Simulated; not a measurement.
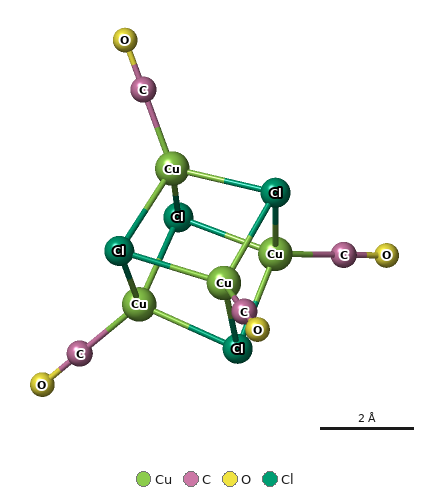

Figure 1. The structure (ball-and-stick view, seen at a tilt). Sticks mark near contacts.

Single-point calculation, with input and output: C₄Cl₄Cu₄O₄

- system: C₄Cl₄Cu₄O₄ ([CuCl(CO)]4 cubane)
- method: RHF/STO-3G

The geometry comes from this level: r2SCAN-D4/def2-SVP.

### Input file
```yaml
crystal:
  periodic: [false, false, false]
  atoms:
    - {symbol: Cu, position_ang: [1.427913, -1.265147, 0.279872]}
    - {symbol: C, position_ang: [2.769978, -2.458512, 0.539481]}
    - {symbol: O, position_ang: [3.612188, -3.210987, 0.701245]}
    - {symbol: Cl, position_ang: [1.223021, -0.152451, -1.840146]}
    - {symbol: Cu, position_ang: [-1.106957, -0.596118, -1.462499]}
    - {symbol: C, position_ang: [-2.152779, -1.152231, -2.837147]}
    - {symbol: O, position_ang: [-2.812238, -1.498031, -3.701578]}
    - {symbol: Cl, position_ang: [-0.855365, -1.983101, 0.482158]}
    - {symbol: Cu, position_ang: [-1.064469, 0.133733, 1.598962]}
    - {symbol: C, position_ang: [-2.065283, 0.255719, 3.107675]}
    - {symbol: O, position_ang: [-2.693425, 0.329364, 4.057262]}
    - {symbol: Cl, position_ang: [1.273166, 0.682464, 1.675809]}
    - {symbol: Cu, position_ang: [0.746459, 1.726732, -0.423053]}
    - {symbol: C, position_ang: [1.447776, 3.355113, -0.809331]}
    - {symbol: O, position_ang: [1.887924, 4.381156, -1.044313]}
    - {symbol: Cl, position_ang: [-1.637908, 1.452306, -0.324377]}
basis:
  gaussian: {orbitals: STO-3G}
hamiltonian: {xc: hf}
scf: {omitted_lower_state_checks: [starts]}
output: {orbitals: {seedname: orbitals}}
```

Command:
```bash
dft run in.yaml --threads 2 --pin off --events-out ev --progress --plain --max-ram 32768MiB --backend cpu
```

### What the program printed
```
Functional definition: HF
  name "HF"
  cite "Fock, Z. Phys. 61, 126 (1930) doi:10.1007/BF01340294"
  parent pbe
  exchange = exact_x
  correlation = 0
these checks for a lower state are left out or cut short: starts
1602 factors; integrals over basis functions are off by at most 9.4e-4 eV
mean field evaluation 1: about -236397.6782 eV, gradient 7.4e2 eV
mean field evaluation 2: about -236399.0473 eV, gradient 7.4e2 eV
mean field evaluation 4: about -234112.8659 eV, gradient 5.6e2 eV
mean field evaluation 8: about -237773.3877 eV, gradient 2.7e2 eV
mean field evaluation 16: about -237944.3834 eV, gradient 3.4e0 eV
a density is far from that of the atoms, so the factors are made again for it
1750 factors; integrals over basis functions are off by at most 2.5e-5 eV
mean field -237944.45227583 eV, -8744.2973365944 hartree, gradient 8.4e-6 eV, S^2 0.000000; 0 other end points of the search recorded, 0 dependent functions left out
reference -237944.45227583 eV, -8744.2973365944 hartree; 120, 120 occupied and 28, 28 virtual orbitals, 1750 factors
Total energy: -237944.45227583 eV, -8744.2973365944 hartree
Checks for a lower state left out: starts
```

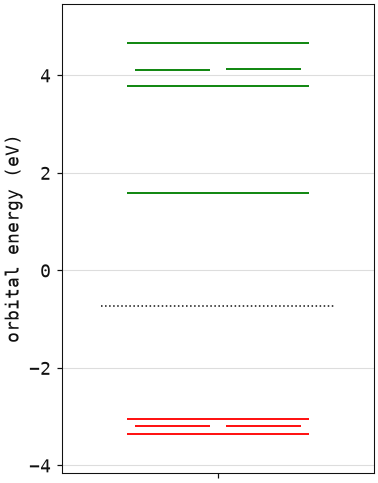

Figure 2. Orbital energies near the frontier; the dotted line parts filled from empty levels, and levels within 0.02 eV of each other stand side by side. Highest filled −3.04 eV, lowest empty 1.59 eV, 4.63 eV apart.

### Key numbers

```csv
quantity,value
outcome,converged
total energy,−237944.4523 eV
SCF solution under orbital rotations,stable
HOMO,−3.04 eV
LUMO,1.59 eV
hardware,"2 CPU threads, shared host"
wall time,2.2 min (CPU time 3.9 min)
peak memory,1.5 GiB
```

Hardware: 2 threads of AMD EPYC 7R13. The machine was shared, and the program was a development build.
